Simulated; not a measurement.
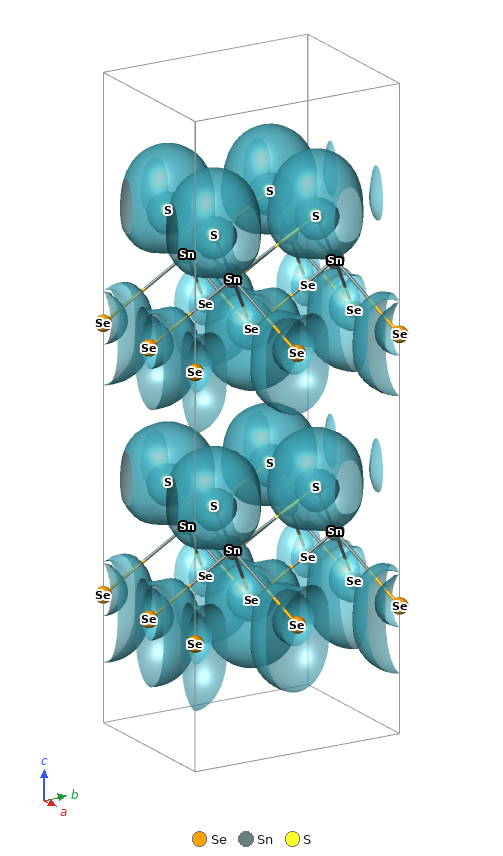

SnSeS (slab). Isosurface of the ELF at 0.7 (cyan), seen slightly off an axis. Only the valence region is drawn (cores and ρ < 0.01 e/Å³ removed). Sticks mark near contacts.

A point of a scan over the structure, not its minimum.

Method: DFT PBE+D3(BJ), scalar-relativistic, plane waves, PAW.

In a PAW calculation such maps are meaningful between the atoms, not at the nuclei.

Q: What do the ELF domains correspond to?

A: The surface consists of two regions wrapped around S (the valence shell of each) and two regions wrapped around Se (the valence shell of each), counted in one cell of 6 atoms. Counts are for one cell; the picture repeats the cell along the surface.

Values along the shortest contacts:
Sn–S (2.61 Å): the ELF peaks at about 0.85 in the valence shell of S, 0.8 Å from its nucleus, and is about 0.55 at the midpoint. Sn–Se (2.70 Å): the ELF is about 0.60 at the midpoint.

Timing: the PBE+D3(BJ) single point behind this (6 atoms in its input) took 9.6 s on 4 threads of Arm Neoverse N1, with a peak memory of 0.68 GiB. The host was shared, and the program was a development build.
